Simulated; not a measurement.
## V_Mg-V_O in MgO (Fm-3m), charge 0

Wanted: the geometry of V_Mg-V_O at charge 0 in MgO (Fm-3m), and the states that it brings. We take a cell of 54 host atoms with 1 Mg and 1 O taken out.

Main program and level: unnamed code; plane-wave PAW DFT, r2SCAN and PBEsol; relaxation and single points of a defect supercell.

## 1. Set-up

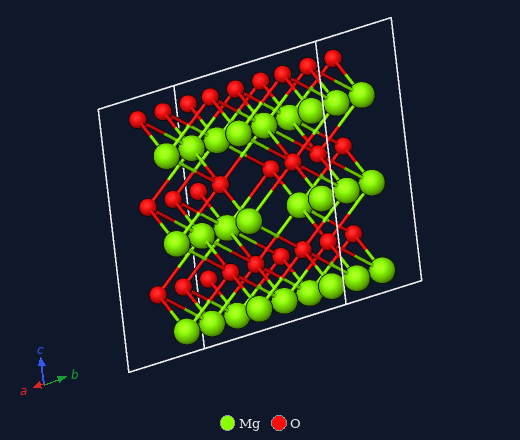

The cell as given, slightly off an axis (magnesium green, oxygen red).

The cell holds 52 atoms: 26 Mg and 26 O. Cell: a = 8.919 Å, b = 8.919 Å, c = 8.919 Å, α = 60.0°, β = 60.0°, γ = 60.0°. It derives from MgO (space group Fm-3m). Nearest the centre at fractional (0.583, 0.583, 0.417): O31 at 2.35 Å, O43 at 2.35 Å, Mg34 at 2.35 Å, Mg32 at 2.35 Å, Mg46 at 2.35 Å, Mg44 at 2.35 Å, O33 at 2.35 Å, O45 at 2.35 Å.

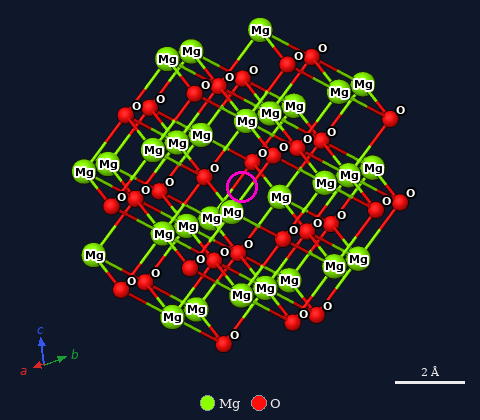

The atoms within 5 Å of the centre. A ring marks the centre wherever it is empty.

Screening for the image-charge correction: ε∞ = 3.23, ε0 = 10.09, from a response run on this crystal (DFPT, PBEsol) at that run's own cell.

The cell's shortest repeat is 8.9 Å.

The run is spin-polarised, with the moment locked to 2 μB.

## 2. Relaxing the atoms, r2SCAN

Each atom starts 0.05 Å or so off its site in a random direction: a symmetric start keeps its symmetry, and would miss off-centre moves and Jahn–Teller distortions. Forces are taken at one point at (¼, ¼, ¼). The moment is locked at 2 μB to get this spin state; other moments, where tried, are runs of their own.

Contents of q0_M2.relax/input.yaml:

```yaml
crystal:
  lattice:
    - [0.0, 6.30659265, 6.30659265]
    - [6.30659265, 0.0, 6.30659265]
    - [6.30659265, 6.30659265, 0.0]
  atoms:
    - { symbol: Mg, position: [0.0, 0.0, 0.0] }
    - { symbol: O, position: [0.16666667, 0.16666667, 0.16666667] }
    - { symbol: Mg, position: [0.0, 0.0, 0.33333333] }
    - { symbol: O, position: [0.16666667, 0.16666667, 0.5] }
    - { symbol: Mg, position: [0.0, 0.0, 0.66666667] }
    - { symbol: O, position: [0.16666667, 0.16666667, 0.83333333] }
    - { symbol: Mg, position: [0.0, 0.33333333, 0.0] }
    - { symbol: O, position: [0.16666667, 0.5, 0.16666667] }
    - { symbol: Mg, position: [0.0, 0.33333333, 0.33333333] }
    - { symbol: O, position: [0.16666667, 0.5, 0.5] }
    - { symbol: Mg, position: [0.0, 0.33333333, 0.66666667] }
    - { symbol: O, position: [0.16666667, 0.5, 0.83333333] }
    - { symbol: Mg, position: [0.0, 0.66666667, 0.0] }
    - { symbol: O, position: [0.16666667, 0.83333333, 0.16666667] }
    - { symbol: Mg, position: [0.0, 0.66666667, 0.33333333] }
    - { symbol: O, position: [0.16666667, 0.83333333, 0.5] }
    - { symbol: Mg, position: [0.0, 0.66666667, 0.66666667] }
    - { symbol: O, position: [0.16666667, 0.83333333, 0.83333333] }
    - { symbol: Mg, position: [0.33333333, 0.0, 0.0] }
    - { symbol: O, position: [0.5, 0.16666667, 0.16666667] }
    - { symbol: Mg, position: [0.33333333, 0.0, 0.33333333] }
    - { symbol: O, position: [0.5, 0.16666667, 0.5] }
    - { symbol: Mg, position: [0.33333333, 0.0, 0.66666667] }
    - { symbol: O, position: [0.5, 0.16666667, 0.83333333] }
    - { symbol: Mg, position: [0.33333333, 0.33333333, 0.0] }
    - { symbol: O, position: [0.5, 0.5, 0.16666667] }
    - { symbol: Mg, position: [0.33333333, 0.33333333, 0.33333333] }
    - { symbol: Mg, position: [0.33333333, 0.33333333, 0.66666667] }
    - { symbol: O, position: [0.5, 0.5, 0.83333333] }
    - { symbol: Mg, position: [0.33333333, 0.66666667, 0.0] }
    - { symbol: O, position: [0.5, 0.83333333, 0.16666667] }
    - { symbol: Mg, position: [0.33333333, 0.66666667, 0.33333333] }
    - { symbol: O, position: [0.5, 0.83333333, 0.5] }
    - { symbol: Mg, position: [0.33333333, 0.66666667, 0.66666667] }
    - { symbol: O, position: [0.5, 0.83333333, 0.83333333] }
    - { symbol: Mg, position: [0.66666667, 0.0, 0.0] }
    - { symbol: O, position: [0.83333333, 0.16666667, 0.16666667] }
    - { symbol: Mg, position: [0.66666667, 0.0, 0.33333333] }
    - { symbol: O, position: [0.83333333, 0.16666667, 0.5] }
    - { symbol: Mg, position: [0.66666667, 0.0, 0.66666667] }
    - { symbol: O, position: [0.83333333, 0.16666667, 0.83333333] }
    - { symbol: Mg, position: [0.66666667, 0.33333333, 0.0] }
    - { symbol: O, position: [0.83333333, 0.5, 0.16666667] }
    - { symbol: Mg, position: [0.66666667, 0.33333333, 0.33333333] }
    - { symbol: O, position: [0.83333333, 0.5, 0.5] }
    - { symbol: Mg, position: [0.66666667, 0.33333333, 0.66666667] }
    - { symbol: O, position: [0.83333333, 0.5, 0.83333333] }
    - { symbol: Mg, position: [0.66666667, 0.66666667, 0.0] }
    - { symbol: O, position: [0.83333333, 0.83333333, 0.16666667] }
    - { symbol: O, position: [0.83333333, 0.83333333, 0.5] }
    - { symbol: Mg, position: [0.66666667, 0.66666667, 0.66666667] }
    - { symbol: O, position: [0.83333333, 0.83333333, 0.83333333] }
  host:
    repeats: [3, 3, 3]
    atoms:
      - { symbol: Mg, position: [0.0, 0.0, 0.0] }
      - { symbol: O, position: [0.5, 0.5, 0.5] }
basis:
  ecutwfc: 500
  xc_grid: 2
hamiltonian:
  xc: r2scan
kpoints:
  mp_grid: { grid: [1, 1, 1], shift: [0.25, 0.25, 0.25] }
magnetization:
  spin_polarized: true
  initial_magnetization: 2
  spin_locking: { lock_magnetization: hard }
scf:
  occupations: { method: fixed }
  max_iter: 80
output:
  forces: true
  charged_corrections:
    epsilon: 3.23
    static_epsilon: 10.09
    defect_position: [0.583333, 0.583333, 0.416667]
relax:
  f_tol: 0.02
  max_steps: 80
  random_displacement: { amplitude: 0.05, seed: 3369 }
checkpoint:
  write: "../q0_M2.relax.run"
  compress: false
  write_wavefunctions: true
  write_every: 100000
```

Run with:

```console
$ dft run input.yaml --threads 4 --pin off --max-ram 7536MiB --backend cpu --events-out ev --progress --plain --runs-dir out
```

Numbers of over 12 decimals in the logs are rounded to 6 here.

The program printed:

```text
[... repeated set-up lines and file paths are left out, and long positions are rounded to six places ...]
Warning: This run holds its total moment fixed (magnetization.spin_locking.lock_magnetization: hard) and mixes its density by anderson or broyden (scf.mixing.algorithm, typed or taken by auto). [...]
Engine: dft, aarch64-unknown-linux-gnu
Pseudopotentials: kind: paw
Pseudopotential: Mg, paw, valence charge 10, recommended cutoff 500 eV (meta_gga), Mg.paw
Pseudopotential: O, paw, valence charge 6, recommended cutoff 500 eV (meta_gga), O.paw
Functional definition: r2SCAN
  parameter k0 = 0.174
  parameter k1 = 0.065
  parameter a1 = 4.9479
  exchange = r2scan_x(k0 = k0, k1 = k1, a1 = a1)
  correlation = r2scan_c
Crystal: 52 atoms, lattice volume = 501.666 Å³
Basis set: ecut = 500 eV, 12675 PW (Γ), exchange–correlation on 144×144×144 points (8 copies of the dense FFT grid, shifted against one another)
Bands: 261, of which v1, the nominal top of the filled ones, is band 208 counted from 1 (207 counted from 0)
Symmetry: 1 space group operations
k-points: 1
Non-local potential: Mg, projectors of the file, l = 0: 3, l = 1: 2, l = 2: 1
Non-local potential: O, projectors of the file, l = 0: 2, l = 1: 2, l = 2: 1
PAW form: soft (Blöchl's): semilocal exchange-correlation on the pseudo side does not see the compensation charge
PAW frozen core: Mg, regenerated for the run's functional (the file was generated under x = pbe(κ = 0.804, μ = 0.219515), c = pbe(β = 0.066725))
PAW frozen core: O, regenerated for the run's functional (the file was generated under x = pbe(κ = 0.804, μ = 0.219515), c = pbe(β = 0.066725))
PAW one-centre angular grid: Mg, 302 points (default); XC on 224 Gauss nodes
PAW one-centre angular grid: O, 302 points (default); XC on 160 Gauss nodes
Initial density: superposition of atomic densities (chi_scale 0.1, normalization cell, long waves kept (reshape's long-wave potential 0.28 eV rms))
Starting moments: Σ|m| = 2 μB on 52 of 52 sites
Initial wavefunctions: pseudopotential atomic-orbital guess
Functional: x = r2scan, c = r2scan; τ floored in thin density (d = 2e-4 eV/Å³)
SCF iter   1: F=—  HF=-64938.705415 eV  |F-HF|=—  |Δ(HF+E_count)|=         —  Δρ=4.77e-2 (↑3.60e-2 ↓4.77e-2)  dr2=1.96e1  dr2_τ=5.19e-1  dr2_m=6.59e-1  M=2.000 μB ∫|m|=2.076 μB  β_m=1.20  ethr=3.10e-3  ⟨swp⟩=5.0  Hψ=1504  notcnv=0  defer=100
preconditioner: auto → Resta (q_TF=auto, 2.644 Å⁻¹)  ε∞=3.1  [insulator: Δε(μ)=0.279 eV  Ē_g=16.692 eV  n_scr=168 (ndim 8)  ℏωp=23.9 eV  f_vac=0.003  ε∞_Penn≈3.1]
spin=Collinear: Resta preconditioning applied to the charge; magnetization (m = ρ↑ − ρ↓) channel mixes plain (no charge-response kernel on spin).
SCF iter   2: F=—  HF=-64943.882993 eV  |F-HF|=—  |Δ(HF+E_count)|=    5.18e0  Δρ=2.87e-2 (↑2.87e-2 ↓2.76e-2)  dr2=9.83e0  dr2_τ=1.06e-1  dr2_m=7.65e-3  M=2.000 μB ∫|m|=2.207 μB  β_m=1.20  ethr=3.10e-3  ⟨swp⟩=3.5  Hψ=876  notcnv=0  defer=101  κ⁻¹=1.0e0(r=1)
SCF iter   3: F=—  HF=-64946.612301 eV  |F-HF|=—  |Δ(HF+E_count)|=    2.73e0  Δρ=2.96e-2 (↑1.14e-2 ↓2.96e-2)  dr2=6.06e0  dr2_τ=1.74e-1  dr2_m=8.35e-1  M=2.000 μB ∫|m|=2.331 μB  β_m=1.20  ethr=2.36e-3  ⟨swp⟩=2.5  Hψ=881  notcnv=0  defer=100  κ⁻¹=1.2e-1(r=2)
SCF iter   4: F=—  HF=-64946.870742 eV  |F-HF|=—  |Δ(HF+E_count)|=   2.58e-1  Δρ=2.12e-2 (↑1.09e-2 ↓2.12e-2)  dr2=4.14e0  dr2_τ=6.46e-2  dr2_m=2.72e-1  M=2.000 μB ∫|m|=2.278 μB  β_m=1.20  ethr=1.46e-3  ⟨swp⟩=2.0  Hψ=602  notcnv=0  defer=101  κ⁻¹=1.7e-2(r=3)
SCF iter   5: F=—  HF=-64947.359138 eV  |F-HF|=—  |Δ(HF+E_count)|=   4.88e-1  Δρ=1.89e-2 (↑6.01e-3 ↓1.89e-2)  dr2=2.26e0  dr2_τ=6.58e-2  dr2_m=4.04e-1  M=2.000 μB ∫|m|=2.229 μB  β_m=1.20  ethr=9.95e-4  ⟨swp⟩=2.5  Hψ=657  notcnv=0  defer=101  κ⁻¹=4.5e-3(r=4)
SCF iter   6: F=—  HF=-64947.501804 eV  |F-HF|=—  |Δ(HF+E_count)|=   1.43e-1  Δρ=8.44e-3 (↑3.27e-3 ↓8.44e-3)  dr2=5.81e-1  dr2_τ=7.95e-3  dr2_m=6.26e-2  M=2.000 μB ∫|m|=2.195 μB  β_m=1.20  ethr=5.44e-4  ⟨swp⟩=2.5  Hψ=679  notcnv=0  defer=101  κ⁻¹=4.1e-3(r=5)
SCF iter   7: F=—  HF=-64947.501830 eV  |F-HF|=—  |Δ(HF+E_count)|=   2.65e-5  Δρ=7.78e-3 (↑3.21e-3 ↓7.78e-3)  dr2=5.09e-1  dr2_τ=6.55e-3  dr2_m=5.01e-2  M=2.000 μB ∫|m|=2.195 μB  β_m=1.20  ethr=1.40e-4  ⟨swp⟩=2.0  Hψ=494  notcnv=0  defer=102  κ⁻¹=3.0e-4(r=6)
SCF iter   8: F=—  HF=-64947.574459 eV  |F-HF|=—  |Δ(HF+E_count)|=   7.26e-2  Δρ=1.40e-2 (↑2.19e-3 ↓1.40e-2)  dr2=1.19e0  dr2_τ=2.52e-2  dr2_m=2.34e-1  M=2.000 μB ∫|m|=2.208 μB  β_m=1.20  ethr=1.22e-4  ⟨swp⟩=2.5  Hψ=596  notcnv=0  defer=102  κ⁻¹=1.9e-4(r=7)
SCF iter   9: F=—  HF=-64947.546726 eV  |F-HF|=—  |Δ(HF+E_count)|=   2.77e-2  Δρ=5.07e-3 (↑1.54e-3 ↓5.07e-3)  dr2=1.77e-1  dr2_τ=3.64e-3  dr2_m=2.70e-2  M=2.000 μB ∫|m|=2.183 μB  β_m=1.20  ethr=1.22e-4  ⟨swp⟩=2.0  Hψ=529  notcnv=0  defer=102  κ⁻¹=5.9e-5(r=8)
SCF iter  10: F=—  HF=-64947.551244 eV  |F-HF|=—  |Δ(HF+E_count)|=   4.52e-3  Δρ=1.06e-2 (↑1.29e-3 ↓1.06e-2)  dr2=7.70e-1  dr2_τ=1.40e-2  dr2_m=1.28e-1  M=2.000 μB ∫|m|=2.205 μB  β_m=1.20  ethr=4.26e-5  ⟨swp⟩=2.0  Hψ=578  notcnv=0  defer=102  κ⁻¹=5.5e-5(r=8)
[...]
relax step   5: F+E_penalty+E_count = -64949.05732852 eV  Δ(F+E_penalty+E_count) = -8.043e-3 eV  max|allowed force component| = 2.495e-2 eV/Å  Δτ_max = 0.0108 Å  (16 SCF iters, dr2 threshold 3.40e-6 eV, accepted)
[...]
relax step   6: F+E_penalty+E_count = -64949.05764931 eV  Δ(F+E_penalty+E_count) = -3.208e-4 eV  max|allowed force component| = 1.295e-2 eV/Å  Δτ_max = 0.0021 Å  (16 SCF iters, accepted)
NSCF: frozen V_eff on 1 k-points
the band table was solved once a step of the walk had ended and its energy, with any forces and stress, was formed, with the checks that follow a solve (2196 applications of the Hamiltonian). They found nothing against the state; [...]
iter 1 solved again at ethr=2.30e-12 eV; its pass at ethr=3.10e-3 eV (dr2=9.59e-9 eV) is discarded
SCF iter   1: F=—  HF=-64949.057649 eV  |F-HF|=—  |Δ(HF+E_count)|=         —  Δρ=1.04e-6 (↑7.60e-7 ↓1.04e-6)  dr2=9.79e-9  dr2_τ=1.93e-10  dr2_m=6.84e-10  M=2.000 μB ∫|m|=2.175 μB  β_m=1.20  ethr=2.30e-12  ⟨swp⟩=2.5  Hψ=1739  notcnv=0
SCF iter   2: F=—  HF=-64949.057649 eV  |F-HF|=—  |Δ(HF+E_count)|=  6.55e-10  Δρ=8.74e-7 (↑5.99e-7 ↓8.74e-7)  dr2=5.64e-9  dr2_τ=1.77e-10  dr2_m=9.14e-10  M=2.000 μB ∫|m|=2.175 μB  β_m=1.20  ethr=2.30e-12  ⟨swp⟩=2.0  Hψ=930  notcnv=0  κ⁻¹=1.0e0(r=1)
SCF iter   3: F=—  HF=-64949.057649 eV  |F-HF|=—  |Δ(HF+E_count)|=  9.53e-10  Δρ=1.77e-6 (↑4.64e-7 ↓1.77e-6)  dr2=2.28e-8  dr2_τ=3.96e-10  dr2_m=3.29e-9  M=2.000 μB ∫|m|=2.175 μB  β_m=1.20  ethr=1.36e-12  ⟨swp⟩=2.0  Hψ=737  notcnv=0  κ⁻¹=4.5e-2(r=2)
SCF iter   4: F=—  HF=-64949.057649 eV  |F-HF|=—  |Δ(HF+E_count)|=  1.89e-10  Δρ=1.06e-6 (↑4.72e-7 ↓1.06e-6)  dr2=9.32e-9  dr2_τ=1.54e-10  dr2_m=9.63e-10  M=2.000 μB ∫|m|=2.175 μB  β_m=1.20  ethr=1.36e-12  ⟨swp⟩=1.0  Hψ=530  notcnv=0  κ⁻¹=4.8e-3(r=3)
SCF iter   5: F=-64949.057649 eV  HF=-64949.057649 eV  |F-HF|=4.37e-11  |Δ(HF+E_count)|=  7.79e-10  Δρ=4.48e-7 (↑2.86e-7 ↓4.48e-7)  dr2=1.62e-9  dr2_τ=2.55e-11  dr2_m=1.02e-10  M=2.000 μB ∫|m|=2.175 μB  ethr=1.36e-12  ⟨swp⟩=2.0  Hψ=942  notcnv=0
SCF 7 converged in 5 iterations: F = -64949.057649 eV  dr2 = 1.62e-9
NSCF: frozen V_eff on 1 k-points
the band table was solved once a step of the walk had ended and its energy, with any forces and stress, was formed, with the checks that follow a solve (1567 applications of the Hamiltonian). They found nothing against the state; [...]
SCF converged after 5 iterations
Stability not checked: this state was not tested for a lower state beside it, because the mixer in use, unlike msr1, does not test its closes by its own steps (another_mixer; see scf.mixing.algorithm and scf.lower_state_search)
Magnetization: 2.0000 μB (209.0000 up, 207.0000 down)
Absolute magnetization: 2.1741 μB (∫|ρ↑−ρ↓|, with the PAW one-centre terms)
Spin contamination: 0.0045 ħ² per cell (⟨S²⟩ above its minimum at these occupations)
Per-site moments (μB) at R_I (Å): [(0.000889921, 0.840364), (0.027426, 0.863701), (0.000764466, 0.863701), [... 49 left out ...]
Free energy (F): -64949.057649 eV
Harris-Foulkes:  -64949.057649 eV  (|F-HF|=4.37e-11)
Internal energy: -64949.057649 eV  (E = F + TS)
E sigma→0 (E₀):  -64949.057649 eV
Fermi energy:    8.491973 (↑ 9.555560, ↓ 7.408968) eV
--- Per-component energies (eV) ---
  E_band       = -8306.341758
  E_kinetic    = 6669.993382
  E_local      = -43772.666265  (includes V_loc(G=0)·N_el)
  E_nonlocal   = 3708.176179
  E_hartree    = 15387.017783
  E_xc         = -2680.656590
  E_vxc        = -3869.662257  (∫ρ·V_xc dr)
  E_paw        = -11855.438008  (= ΣΔE_a)
  E_vpaw       = -2067.219893  (= ΣTr[D̂ρ^β])
  E_aug_tail   = 0.026635  (compensation charges beyond the density's cutoff)
  E_vtau       = 250.974490  (kinetic-family band-sum trace: ∫τ·v_τ [+ j·A + Jᵃ·Aᵃ] dr)
  E_ewald      = -32403.998890
  E_core_change = -1.511876  (= ΣΔE_core)
  E_smearing   = -0.000000  (= −TS)
  E_closure    = -0.000000  (closes the sum)
  Σ components = -64949.057649   (vs F -64949.057649, Δ=0.00e0)
--- Forces (eV/Å), atoms counted from 1 ---
  atom   1  Mg     0.00433347     0.00138985     0.01117799
  atom   2  O      0.00414143    -0.00067913    -0.00040187
  [... 23 atoms left out ...]
  atom  26  O     -0.00275265    -0.00364255    -0.00266101
  [... 4 atoms left out ...]
  atom  31  O     -0.00166868    -0.00894028    -0.00046462
  atom  32  Mg    -0.00131189    -0.00007672     0.00607739
  atom  33  O     -0.00504785     0.00111369    -0.00299100
  atom  34  Mg    -0.00747729    -0.00034741    -0.00704122
  [... 8 atoms left out ...]
  atom  43  O     -0.00243574    -0.00570168     0.00541306
  atom  44  Mg     0.00382619    -0.00065046     0.00372874
  atom  45  O      0.00442225     0.00487014     0.00200450
  atom  46  Mg    -0.00129897    -0.00015180     0.00303778
  [... 1 atom left out ...]
  atom  48  Mg     0.01098595     0.01188350    -0.00292395
  [... 4 atoms left out ...]
  max |Σ_I F_I| component: 2.24e-2 eV/Å
--- Band table (eV) ---
  k-point 0 ↑: bands = ["-67.9047", "-67.8703", "-67.8528", "-67.8454", [... 253 left out ...] "20.8238", "20.9061", "20.9696", "21.0077"]
  k-point 0 ↓: bands = ["-67.8963", "-67.8619", "-67.8413", "-67.8368", [... 253 left out ...] "20.9119", "20.9470", "21.0146", "21.0494"]
--- Relaxed structure (6 steps of the walk, 6 accepted, 0 SCFs on fresh bases) ---
  F+E_penalty+E_count = -64949.05764931 eV   max|allowed force component| = 1.295e-2 eV/Å
  atoms:
    - { symbol: Mg, position: [0.001803, 0.002768, -0.000534] }
    - { symbol: O, position: [0.167053, 0.166306, 0.166899] }
    [... 23 atoms left out ...]
    - { symbol: O, position: [0.499881, 0.500345, 0.168575] }
    [... 4 atoms left out ...]
    - { symbol: O, position: [0.488826, 0.842108, 0.159424] }
    - { symbol: Mg, position: [0.330773, 0.675939, 0.324954] }
    - { symbol: O, position: [0.488491, 0.843043, 0.512035] }
    - { symbol: Mg, position: [0.329934, 0.676174, 0.670173] }
    [... 8 atoms left out ...]
    - { symbol: O, position: [0.841885, 0.489182, 0.158358] }
    - { symbol: Mg, position: [0.676213, 0.330631, 0.323846] }
    - { symbol: O, position: [0.840442, 0.490559, 0.511099] }
    - { symbol: Mg, position: [0.673657, 0.331004, 0.670067] }
    [... 1 atom left out ...]
    - { symbol: Mg, position: [0.666289, 0.666978, 0.007648] }
    [... 4 atoms left out ...]
```

It took 4.4 min on 4 threads of Arm Neoverse V2, shared host; peak memory 2.4 GiB; 17 min of CPU time.

Relaxation path:

| step | energy less that of the first step (eV) | largest force component (eV/Å) |
| --- | --- | --- |
| 1 | 0.0000 | 1.4419 |
| 2 | -1.1052 | 0.7596 |
| 3 | -1.4890 | 0.1817 |
| 4 | -1.4935 | 0.2331 |
| 5 | -1.5015 | 0.0250 |
| 6 | -1.5018 | 0.0129 |

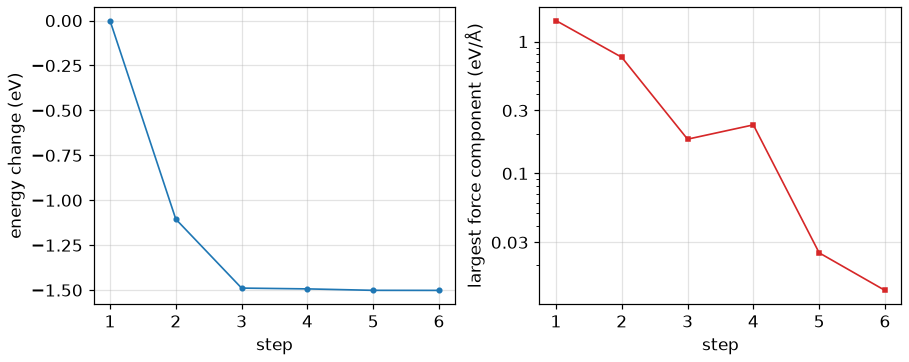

Energy and largest force along the relaxation.

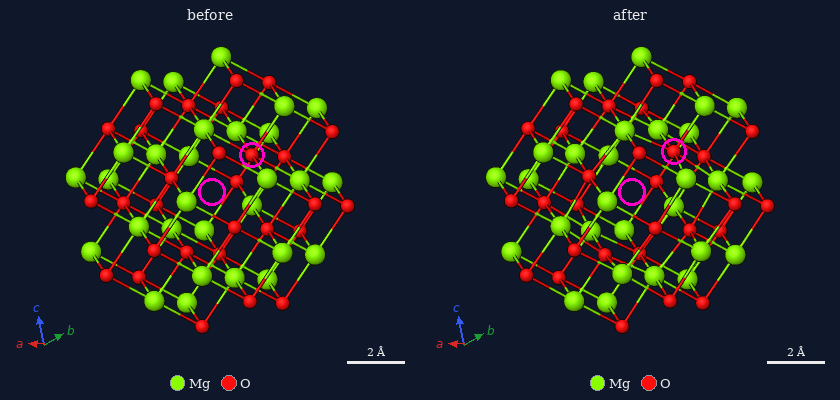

Before and after: the atoms that start within 5 Å of the centre. O33, which moves most, is ringed if it is among them. A ring with no atom in it marks the empty centre.

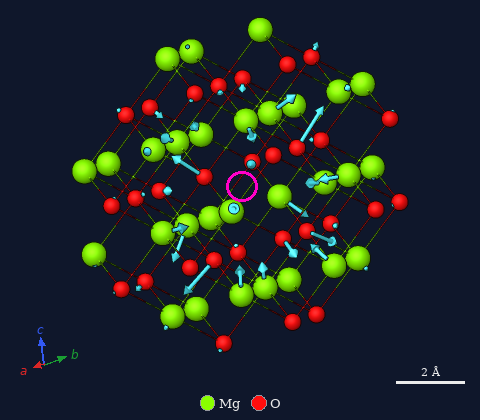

Displacements in the relaxation from the typed sites near the centre, exaggerated, the mean shift taken out; the longest in the cell stands for 0.13 Å. A ring marks the centre wherever it is empty.

The atoms that moved most (Å, from the sites as typed, ahead of the random displacement, the mean shift of all atoms taken out):

| atom | dx | dy | dz | length |
| --- | --- | --- | --- | --- |
| O33 | 0.131 | 0.002 | -0.014 | 0.132 |
| O43 | -0.127 | 0.000 | -0.017 | 0.128 |
| O31 | 0.003 | -0.118 | -0.018 | 0.119 |
| O45 | 0.004 | 0.113 | -0.018 | 0.115 |
| Mg44 | -0.083 | -0.001 | 0.040 | 0.092 |
| O49 | -0.004 | -0.002 | 0.091 | 0.091 |
| Mg13 | 0.040 | -0.001 | -0.074 | 0.084 |
| Mg34 | 0.076 | -0.001 | 0.036 | 0.084 |

The largest force component ends at 0.0129 eV/Å, within the tolerance of 0.02 eV/Å. The energy fell by 1.50 eV, counted from the randomly displaced start.

The atoms nearest to the centre after the run:

| atom | distance (Å) |
| --- | --- |
| Mg32 | 2.394 |
| Mg46 | 2.396 |
| Mg44 | 2.401 |
| Mg34 | 2.408 |
| O45 | 2.447 |
| O31 | 2.448 |
| O43 | 2.453 |
| O33 | 2.469 |

[end of part 1 of 2]

[Logs are printed without paths, hosts, clocks, repeated set-up lines and the standing remarks that a program may print on its own settings, such as how far it seeks lower states.]

[Hosts, paths, dates, database ids (printed as entryN), source tags and the programs' standing remarks are cut or masked in the printed files.]

[A defect's name tells the site on which it was built; relaxed atoms can leave that site.]

[For some hosts the program warned that the k-mesh of the response run may be too coarse for force constants and the static dielectric constant; such warnings are not shown here.]
